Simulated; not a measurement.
**Run report: C₂H₄AgNO, molecular dynamics**

System: C₂H₄AgNO, SMILES CC#[N+][Ag-][OH].
Method: RKS PBE-d4/def2-SVP.

The geometry comes from this level: PBE0-D4/def2-TZVP. Figures and captions count atoms from 1; the log counts them from 0 in places.

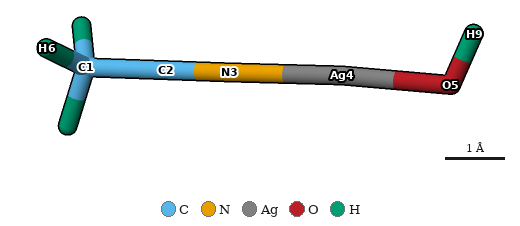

The input geometry (stick view, seen at a tilt; atoms are numbered from 1 in the order of the input). Sticks mark near contacts. Bond lengths as drawn: Ag–N 2.04 Å, Ag–O 1.98 Å, C–C 1.44 Å, C–H 1.09 Å, C–N 1.15 Å and H–O 0.96 Å.

Results in brief:

| quantity | value |
| --- | --- |
| outcome | finished |
| mean temperature over the second half | 620 K |
| trajectory | 30 steps, 30 fs |
| ensemble | nvt_nose_hoover |
| temperature in the input | 1000 K |
| time step | 1 fs |
| potential energy (last step) | −9664.1561 eV |
| mean-field energy (last step) | −9663.9987 eV |
| dispersion energy (last step) | −0.1574 eV |
| SCF solution under orbital rotations (last step) | stable |
| largest force (length of the vector) (last step) | 2.226 eV/Å |
| dipole moment (last step) | 8.56 D |
| hardware | 4 threads of Intel Xeon, 15 GiB of memory available, shared host |
| wall time | 17 s (CPU time 59 s) |
| peak memory | 0.16 GiB |

So short a trajectory is not equilibrated. The temperature stays far from the 1000 K of the thermostat over the second half: the run isn't equilibrated.

Input file:
```yaml
crystal:
  periodic: [false, false, false]
  atoms:
    - {symbol: C, position_ang: [0.555544, -2.252068, 0.364776]}
    - {symbol: C, position_ang: [0.245027, -0.866865, 0.101221]}
    - {symbol: N, position_ang: [-0.000860, 0.231631, -0.108302]}
    - {symbol: Ag, position_ang: [-0.448241, 2.186377, -0.468202]}
    - {symbol: O, position_ang: [-0.811980, 4.078780, -0.903556]}
    - {symbol: H, position_ang: [1.187607, -2.327936, 1.250985]}
    - {symbol: H, position_ang: [-0.365706, -2.812202, 0.532573]}
    - {symbol: H, position_ang: [1.083630, -2.680396, -0.488539]}
    - {symbol: H, position_ang: [-1.445029, 4.442670, -0.280967]}
basis:
  gaussian: {orbitals: def2-SVP}
hamiltonian: {xc: {name: PBE}, dispersion: d4}
md: {timestep: 1 fs, n_steps: 30, ensemble: nvt_nose_hoover, temperature: 1000, initial_velocities: maxwell_boltzmann, seed: 943}
```

Launch command:
```bash
dft run in.yaml --threads 4 --pin off --events-out ev --progress --plain --max-ram 10444MiB
```

Log:
```
Functional definition: PBE
  name "PBE"
  cite "Perdew, Burke & Ernzerhof, Phys. Rev. Lett. 77, 3865 (1996) doi:10.1103/PhysRevLett.77.3865"
  parent pbe
  parameter kappa = 0.804
  parameter beta = 0.06672455060314922
  exchange = pbe_x(kappa = kappa, mu = beta*pi^2/3)
  correlation = pbe_c(beta = beta)
1145 factors; their error is unknown
mean field evaluation 1: about -9650.5485 eV, gradient 8.0e1 eV
mean field evaluation 2: about -9486.3634 eV, gradient 2.1e2 eV
mean field evaluation 4: about -9663.4418 eV, gradient 1.8e1 eV
mean field evaluation 8: about -9664.3091 eV, gradient 8.6e-1 eV
mean field evaluation 16: about -9664.2708 eV, gradient 4.2e-4 eV
mean field -9664.27083744 eV, -355.1554025978 hartree, gradient 2.8e-5 eV, S^2 0.000000; 0 other end points of the search recorded, 0 dependent functions left out
the calculation of the forces begins
reference -9664.27088989 eV, -355.1554045252 hartree; 25, 25 occupied and 82, 82 virtual orbitals, 1145 factors
md step     0: t =     0.00 fs  T =  1000.0 K  F+E_penalty+E_count = -9664.42917193 eV  E_kin = 0.904820 eV  conserved = -9663.52435194 eV  (29 SCF iters)
these checks for a lower state are left out or cut short: starts, cluster_reference, orbital_swaps, neighbouring_geometries, increment
1145 factors; their error is unknown
mean field -9664.19785507 eV, -355.1527205452 hartree, gradient 9.6e-6 eV, S^2 0.000000; 0 other end points of the search recorded, 0 dependent functions left out
the calculation of the forces begins
reference -9664.19790759 eV, -355.1527224754 hartree; 25, 25 occupied and 82, 82 virtual orbitals, 1145 factors
md step     1: t =     1.00 fs  T =   931.7 K  F+E_penalty+E_count = -9664.35610378 eV  E_kin = 0.843054 eV  conserved = -9663.51305076 eV  (33 SCF iters, 3 dispersion substeps)
[... from here on the SCF iterations and repeated set-up lines of each step are left out, up to the last step ...]
md step     2: t =     2.00 fs  T =   825.8 K  F+E_penalty+E_count = -9664.25310886 eV  E_kin = 0.747241 eV  conserved = -9663.50588163 eV  (32 SCF iters, 3 dispersion substeps)
md step     3: t =     3.00 fs  T =   777.7 K  F+E_penalty+E_count = -9664.21777727 eV  E_kin = 0.703674 eV  conserved = -9663.51415353 eV  (32 SCF iters, 3 dispersion substeps)
md step     4: t =     4.00 fs  T =   703.9 K  F+E_penalty+E_count = -9664.14925945 eV  E_kin = 0.636905 eV  conserved = -9663.51246769 eV  (31 SCF iters, 3 dispersion substeps)
md step     5: t =     5.00 fs  T =   608.1 K  F+E_penalty+E_count = -9664.05613879 eV  E_kin = 0.550248 eV  conserved = -9663.50609495 eV  (33 SCF iters, 3 dispersion substeps)
md step     6: t =     6.00 fs  T =   576.2 K  F+E_penalty+E_count = -9664.02548325 eV  E_kin = 0.521397 eV  conserved = -9663.50441408 eV  (32 SCF iters, 3 dispersion substeps)
md step     7: t =     7.00 fs  T =   635.2 K  F+E_penalty+E_count = -9664.08286934 eV  E_kin = 0.574748 eV  conserved = -9663.50862205 eV  (33 SCF iters, 3 dispersion substeps)
md step     8: t =     8.00 fs  T =   716.6 K  F+E_penalty+E_count = -9664.16373740 eV  E_kin = 0.648384 eV  conserved = -9663.51609141 eV  (33 SCF iters, 3 dispersion substeps)
md step     9: t =     9.00 fs  T =   708.2 K  F+E_penalty+E_count = -9664.15902105 eV  E_kin = 0.640751 eV  conserved = -9663.51929548 eV  (32 SCF iters, 3 dispersion substeps)
md step    10: t =    10.00 fs  T =   589.2 K  F+E_penalty+E_count = -9664.04028193 eV  E_kin = 0.533155 eV  conserved = -9663.50844878 eV  (32 SCF iters, 3 dispersion substeps)
md step    11: t =    11.00 fs  T =   514.2 K  F+E_penalty+E_count = -9663.96609689 eV  E_kin = 0.465230 eV  conserved = -9663.50248236 eV  (33 SCF iters, 3 dispersion substeps)
md step    12: t =    12.00 fs  T =   563.9 K  F+E_penalty+E_count = -9664.01958452 eV  E_kin = 0.510192 eV  conserved = -9663.51134212 eV  (32 SCF iters, 3 dispersion substeps)
md step    13: t =    13.00 fs  T =   638.3 K  F+E_penalty+E_count = -9664.08767024 eV  E_kin = 0.577513 eV  conserved = -9663.51252696 eV  (32 SCF iters, 3 dispersion substeps)
md step    14: t =    14.00 fs  T =   688.0 K  F+E_penalty+E_count = -9664.13138699 eV  E_kin = 0.622556 eV  conserved = -9663.51170830 eV  (33 SCF iters, 3 dispersion substeps)
md step    15: t =    15.00 fs  T =   715.9 K  F+E_penalty+E_count = -9664.15641541 eV  E_kin = 0.647800 eV  conserved = -9663.51207128 eV  (32 SCF iters, 3 dispersion substeps)
md step    16: t =    16.00 fs  T =   717.9 K  F+E_penalty+E_count = -9664.15720590 eV  E_kin = 0.649576 eV  conserved = -9663.51171336 eV  (32 SCF iters, 3 dispersion substeps)
md step    17: t =    17.00 fs  T =   690.0 K  F+E_penalty+E_count = -9664.13244005 eV  E_kin = 0.624303 eV  conserved = -9663.51287543 eV  (33 SCF iters, 3 dispersion substeps)
md step    18: t =    18.00 fs  T =   615.2 K  F+E_penalty+E_count = -9664.06454550 eV  E_kin = 0.556607 eV  conserved = -9663.51332036 eV  (31 SCF iters, 3 dispersion substeps)
md step    19: t =    19.00 fs  T =   516.4 K  F+E_penalty+E_count = -9663.96520986 eV  E_kin = 0.467260 eV  conserved = -9663.50393139 eV  (33 SCF iters, 3 dispersion substeps)
md step    20: t =    20.00 fs  T =   527.2 K  F+E_penalty+E_count = -9663.97105454 eV  E_kin = 0.477035 eV  conserved = -9663.50059924 eV  (33 SCF iters, 3 dispersion substeps)
md step    21: t =    21.00 fs  T =   669.4 K  F+E_penalty+E_count = -9664.11453400 eV  E_kin = 0.605697 eV  conserved = -9663.51615583 eV  (33 SCF iters, 3 dispersion substeps)
md step    22: t =    22.00 fs  T =   745.4 K  F+E_penalty+E_count = -9664.18714387 eV  E_kin = 0.674452 eV  conserved = -9663.52092823 eV  (31 SCF iters, 3 dispersion substeps)
md step    23: t =    23.00 fs  T =   667.4 K  F+E_penalty+E_count = -9664.10782263 eV  E_kin = 0.603905 eV  conserved = -9663.51310574 eV  (32 SCF iters, 3 dispersion substeps)
md step    24: t =    24.00 fs  T =   544.6 K  F+E_penalty+E_count = -9663.98810512 eV  E_kin = 0.492774 eV  conserved = -9663.50537461 eV  (33 SCF iters, 3 dispersion substeps)
md step    25: t =    25.00 fs  T =   499.0 K  F+E_penalty+E_count = -9663.94618436 eV  E_kin = 0.451468 eV  conserved = -9663.50554001 eV  (33 SCF iters, 3 dispersion substeps)
md step    26: t =    26.00 fs  T =   536.5 K  F+E_penalty+E_count = -9663.98474852 eV  E_kin = 0.485447 eV  conserved = -9663.51094936 eV  (32 SCF iters, 3 dispersion substeps)
md step    27: t =    27.00 fs  T =   574.4 K  F+E_penalty+E_count = -9664.02234545 eV  E_kin = 0.519686 eV  conserved = -9663.51523923 eV  (33 SCF iters, 3 dispersion substeps)
md step    28: t =    28.00 fs  T =   566.0 K  F+E_penalty+E_count = -9664.00686266 eV  E_kin = 0.512159 eV  conserved = -9663.50828675 eV  (31 SCF iters, 3 dispersion substeps)
md step    29: t =    29.00 fs  T =   606.1 K  F+E_penalty+E_count = -9664.03811793 eV  E_kin = 0.548428 eV  conserved = -9663.50435289 eV  (32 SCF iters, 3 dispersion substeps)
these checks for a lower state are left out or cut short: starts, cluster_reference, orbital_swaps, neighbouring_geometries, increment
1145 factors; their error is unknown
mean field -9663.99861052 eV, -355.1453984433 hartree, gradient 1.1e-5 eV, S^2 0.000000; 0 other end points of the search recorded, 0 dependent functions left out
the calculation of the forces begins
reference -9663.99866350 eV, -355.1454003899 hartree; 25, 25 occupied and 82, 82 virtual orbitals, 1145 factors
1145 factors; their error is unknown
mean field evaluation 256: about -9468.2177 eV, gradient 2.1e2 eV
mean field -9663.99861052 eV, -355.1453984433 hartree, gradient 1.1e-5 eV, S^2 0.000000; 1 other end points of the search recorded, 0 dependent functions left out
the calculation of the forces begins
reference -9663.99866350 eV, -355.1454003899 hartree; 25, 25 occupied and 82, 82 virtual orbitals, 1145 factors
md step    30: t =    30.00 fs  T =   723.7 K  F+E_penalty+E_count = -9664.15605868 eV  E_kin = 0.654820 eV  conserved = -9663.51717782 eV  (30 SCF iters, 3 dispersion substeps)
```

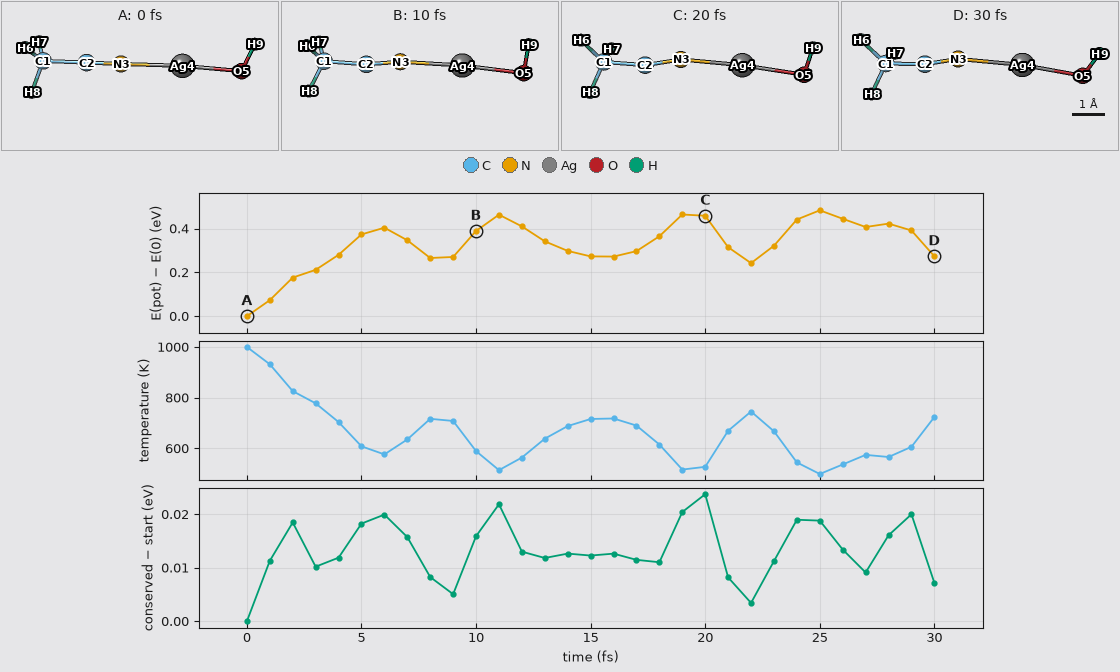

Frames of the molecular dynamics (ball-and-stick, seen at a tilt) above the curves, on which the letters mark them. The trajectory kept here has 31 frames over 30 fs. The temperature starts at 1000 K, ranges from 499 to 1000 K and averages 620 K over the second half. The potential energy ends 0.273 eV above its first value. The conserved quantity stays within 0.024 eV. After an unweighted best fit of the last frame on the first, the root-mean-square displacement is 0.29 Å.

```
Total energy: -9664.15611166 eV, -355.1511865031 hartree
Atom 0 at     0.400934    -2.286351     0.175043 Å, force    -0.971726    -1.378159     1.453612 eV/Å
Atom 1 at     0.384433    -0.858460     0.092535 Å, force     0.166708     0.697728     0.698780 eV/Å
Atom 2 at     0.189981     0.295354     0.144070 Å, force    -0.127613     0.209327    -0.657750 eV/Å
Atom 3 at    -0.446781     2.193095    -0.438620 Å, force     0.195198     0.190689     0.387501 eV/Å
Atom 4 at    -0.930097     4.003348    -1.116409 Å, force     0.608636    -1.391954    -1.496425 eV/Å
Atom 5 at     0.722113    -2.772551     1.191775 Å, force    -0.244712     1.076009    -1.432533 eV/Å
Atom 6 at    -0.678127    -2.560252     0.034429 Å, force     0.215163    -0.154406     0.167991 eV/Å
Atom 7 at     0.900038    -2.783543    -0.649343 Å, force     0.703458    -0.174622    -0.525070 eV/Å
Atom 8 at    -1.235742     4.639709    -0.492637 Å, force    -0.545113     0.925386     1.403894 eV/Å
Dipole moment:     0.264558    -1.695587     0.476975 e Å
```

Trajectory as extended XYZ (Å, eV, eV/Å), 11 of the 31 frames kept, from step=0 to step=30:
```
9
Properties=species:S:1:pos:R:3:forces:R:3 step=0 time_fs=0.0 energy=-9664.42917 temperature=1000.0
C     0.5555   -2.2521    0.3648   -0.0859   0.3719  -0.0615
C     0.2450   -0.8669    0.1012    0.5487  -2.4558   0.4617
N    -0.0009    0.2316   -0.1083   -0.6285   2.8875  -0.5722
Ag   -0.4482    2.1864   -0.4682   -0.0391  -0.0382   0.0672
O    -0.8120    4.0788   -0.9036    0.5958  -0.2997  -0.6062
H     1.1876   -2.3279    1.2510    0.3390  -0.0954   0.4690
H    -0.3657   -2.8122    0.5326   -0.4626  -0.3416   0.0960
H     1.0836   -2.6804   -0.4885    0.2806  -0.2666  -0.4293
H    -1.4450    4.4427   -0.2810   -0.5480   0.2379   0.5754
9
Properties=species:S:1:pos:R:3:forces:R:3 step=3 time_fs=3.0 energy=-9664.21778 temperature=777.7
C     0.5158   -2.2476    0.3378    0.8045  -2.3745  -1.0772
C     0.2911   -0.8962    0.1052   -1.9815   5.8875  -1.2846
N     0.0077    0.2630   -0.0799    1.0534  -3.7868   0.5616
Ag   -0.4483    2.1847   -0.4646    0.0179   0.3458  -0.1046
O    -0.8241    4.0902   -0.9345    0.8096  -0.7970  -0.7637
H     1.1355   -2.2877    1.2077    0.8982  -0.4276   1.3209
H    -0.3797   -2.8706    0.5291   -0.2009   0.2012  -0.1086
H     1.1247   -2.7326   -0.4983   -0.5838   0.4294   0.5725
H    -1.4185    4.3679   -0.2436   -0.8174   0.5219   0.8836
9
Properties=species:S:1:pos:R:3:forces:R:3 step=6 time_fs=6.0 energy=-9664.02548 temperature=576.2
C     0.4822   -2.2585    0.3055    1.9381  -2.3288   1.7179
C     0.3241   -0.8879    0.1009   -2.3304   5.5833  -1.1896
N     0.0221    0.2741   -0.0487    1.2168  -3.9082   0.4460
Ag   -0.4483    2.1834   -0.4610    0.0479   0.5506  -0.1949
O    -0.8326    4.0975   -0.9685   -1.5675  -0.0383   2.3609
H     1.1438   -2.2820    1.2548   -0.6705  -0.4366  -0.7968
H    -0.4109   -2.9119    0.5168    0.1571   0.7228  -0.2532
H     1.1232   -2.7541   -0.4693   -0.3386   0.2409   0.0626
H    -1.4511    4.3354   -0.1494    1.5470  -0.3858  -2.1529
9
Properties=species:S:1:pos:R:3:forces:R:3 step=9 time_fs=9.0 energy=-9664.15902 temperature=708.2
C     0.4616   -2.2844    0.2845    1.5657   0.7984   2.4803
C     0.3413   -0.8438    0.0887   -0.6982  -2.6413  -0.0795
N     0.0432    0.2639   -0.0150   -0.2688   2.1127  -0.3408
Ag   -0.4482    2.1824   -0.4576    0.1034   0.5838  -0.2800
O    -0.8478    4.1038   -0.9918    0.4660  -1.1035  -0.2000
H     1.1054   -2.3136    1.2483   -0.7456  -0.3789  -0.8706
H    -0.4350   -2.8967    0.4842   -0.3813   0.4435  -0.1997
H     1.0978   -2.7588   -0.4403    0.4756  -0.3964  -1.0362
H    -1.3773    4.2810   -0.2057   -0.5169   0.5817   0.5267
9
Properties=species:S:1:pos:R:3:forces:R:3 step=12 time_fs=12.0 energy=-9664.01959 temperature=563.9
C     0.4523   -2.3061    0.2787    0.7847   1.6740  -0.8958
C     0.3534   -0.8173    0.0754    0.5551  -7.6286   0.4714
N     0.0627    0.2661    0.0169   -1.3013   5.9793  -0.6228
Ag   -0.4481    2.1819   -0.4544    0.1046   0.6629  -0.3061
O    -0.8608    4.1044   -1.0163    0.8678  -1.3811  -0.8165
H     1.0143   -2.3783    1.1839    0.7452  -0.3960   1.3928
H    -0.4897   -2.8431    0.4333   -0.5134   0.1925  -0.2657
H     1.0995   -2.7880   -0.4843   -0.3325   0.1138  -0.1543
H    -1.3442    4.2738   -0.2160   -0.9102   0.7831   1.1971
9
Properties=species:S:1:pos:R:3:forces:R:3 step=15 time_fs=15.0 energy=-9664.15641 temperature=715.9
C     0.4488   -2.3167    0.2687    0.2729   0.7224  -0.9430
C     0.3679   -0.8383    0.0653   -0.7407  -0.7591   0.4396
N     0.0758    0.2996    0.0453    0.3445  -0.6871  -0.3465
Ag   -0.4480    2.1820   -0.4514    0.0345   0.9099  -0.2948
O    -0.8699    4.0980   -1.0437   -1.1848  -0.4574   2.6826
H     0.9714   -2.4762    1.2149    0.2673  -0.1746   0.4975
H    -0.5794   -2.7697    0.3597    0.5320   0.3096  -0.2862
H     1.0769   -2.8099   -0.5440   -0.7230   0.3837   0.5814
H    -1.3763    4.3263   -0.1483    1.1972  -0.2474  -2.3305
9
Properties=species:S:1:pos:R:3:forces:R:3 step=18 time_fs=18.0 energy=-9664.06455 temperature=615.2
C     0.4471   -2.3217    0.2530   -0.1204   0.3028   1.4552
C     0.3774   -0.8661    0.0584   -1.4494   4.8855   0.6503
N     0.0906    0.3301    0.0713    1.4293  -5.7085  -0.3953
Ag   -0.4477    2.1828   -0.4487   -0.0008   1.0607  -0.3058
O    -0.8841    4.0884   -1.0590    0.3268  -1.1948   0.0338
H     0.9502   -2.5861    1.2839   -0.7485   0.4473  -1.5946
H    -0.6298   -2.6731    0.2636    0.7277  -0.0387   0.0087
H     1.0006   -2.8048   -0.5641    0.1237  -0.1903  -0.1624
H    -1.3273    4.3678   -0.2435   -0.2886   0.4360   0.3102
9
Properties=species:S:1:pos:R:3:forces:R:3 step=21 time_fs=21.0 energy=-9664.11453 temperature=669.4
C     0.4448   -2.3239    0.2459   -0.4714   0.9526   0.3060
C     0.3773   -0.8621    0.0563   -0.7684   4.0733   0.9787
N     0.1136    0.3280    0.0949    1.0770  -4.8187  -0.6102
Ag   -0.4475    2.1844   -0.4462   -0.0225   0.9735  -0.1471
O    -0.8964    4.0719   -1.0743    0.8199  -1.5356  -1.0178
H     0.8744   -2.6619    1.2351   -0.2279   0.4166  -0.6342
H    -0.6258   -2.5808    0.1678   -0.2061  -0.5426   0.2612
H     0.9315   -2.8128   -0.5952    0.5252  -0.2694  -0.4040
H    -1.3035    4.4533   -0.3089   -0.7258   0.7503   1.2674
9
Properties=species:S:1:pos:R:3:forces:R:3 step=24 time_fs=24.0 energy=-9663.98811 temperature=544.6
C     0.4385   -2.3190    0.2388   -1.2571   1.6875  -3.6042
C     0.3722   -0.8323    0.0612    0.8969  -2.9994   1.0942
N     0.1428    0.2988    0.1148   -0.4129   1.8224  -0.6219
Ag   -0.4473    2.1869   -0.4438    0.0188   0.6549   0.1333
O    -0.9053    4.0485   -1.0935   -0.9976   0.8444   2.1033
H     0.7848   -2.7094    1.1485    0.8516  -0.3653   1.9509
H    -0.6333   -2.5318    0.0930   -0.3421  -0.5928   0.3488
H     0.9016   -2.8376   -0.6510    0.1226   0.4836   0.6188
H    -1.3281    4.5822   -0.2919    1.1198  -1.5352  -2.0232
9
Properties=species:S:1:pos:R:3:forces:R:3 step=27 time_fs=27.0 energy=-9664.02234 temperature=574.4
C     0.4240   -2.3036    0.2105   -1.1485   0.2066  -0.8854
C     0.3731   -0.8229    0.0738    1.6339  -7.2979   0.8266
N     0.1697    0.2802    0.1310   -1.2670   6.4199  -0.4793
Ag   -0.4471    2.1898   -0.4413    0.0992   0.3960   0.2861
O    -0.9184    4.0281   -1.1036    0.2591  -0.6610  -0.4764
H     0.7506   -2.7701    1.1835   -0.0078   0.7751  -0.4993
H    -0.6651   -2.5317    0.0481    0.2772  -0.3227   0.3853
H     0.8867   -2.8268   -0.6633    0.3029   0.4261   0.3664
H    -1.2755    4.6031   -0.4137   -0.1490   0.0579   0.4760
9
Properties=species:S:1:pos:R:3:forces:R:3 step=30 time_fs=30.0 energy=-9664.15606 temperature=723.7
C     0.4009   -2.2864    0.1750   -0.9717  -1.3782   1.4536
C     0.3844   -0.8585    0.0925    0.1667   0.6977   0.6988
N     0.1900    0.2954    0.1441   -0.1276   0.2093  -0.6577
Ag   -0.4468    2.1931   -0.4386    0.1952   0.1907   0.3875
O    -0.9301    4.0033   -1.1164    0.6086  -1.3920  -1.4964
H     0.7221   -2.7726    1.1918   -0.2447   1.0760  -1.4325
H    -0.6781   -2.5603    0.0344    0.2152  -0.1544   0.1680
H     0.9000   -2.7835   -0.6493    0.7035  -0.1746  -0.5251
H    -1.2357    4.6397   -0.4926   -0.5451   0.9254   1.4039
```
